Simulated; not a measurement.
# NaCrSi₂O₆: contact shifts fall as the crystal warms

NaCrSi₂O₆ in the monoclinic space group C2/c. Each Cr ion has spin 3/2; the little of its spin density that sits at the other nuclei shifts their NMR lines. That density was computed with r²SCAN, relaxed atoms and all moments parallel, and scaled down to the polarisation that a field gives above the ordering temperature, as S(S + 1)/(T − θ), with θ set to zero, which leaves the size of the shifts rough.

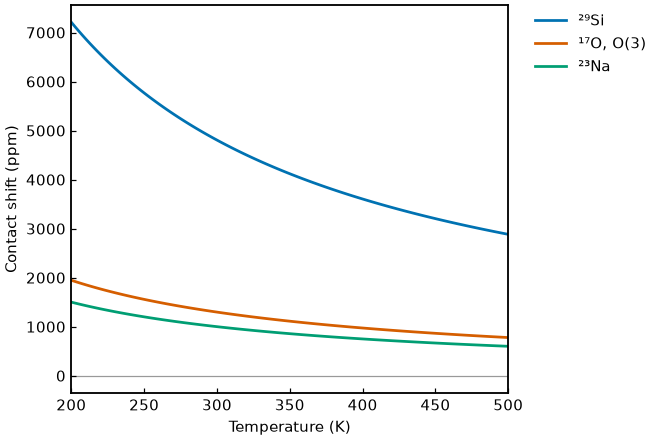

Of the nuclei drawn, Si shifts most, from 6550 ppm at 220 K to 3000 ppm at 480 K. With θ = 0 each shift is proportional to 1/T, which is Curie's law; couplings between the moments change that. Ordinary chemical shifts hardly change with temperature, so such a plot tells the two apart. Orbital shifts and those from an anisotropic g aren't included.

The run (SCF and fields at the nuclei, r2SCAN, spin-polarised, NaCrSi2O6, 20 atoms, k-mesh 4×4×4, cutoff 500 eV) took 48 s on 4 threads of Intel Xeon Platinum 8175M at 2.50GHz (Skylake/Cascade Lake), shared host.
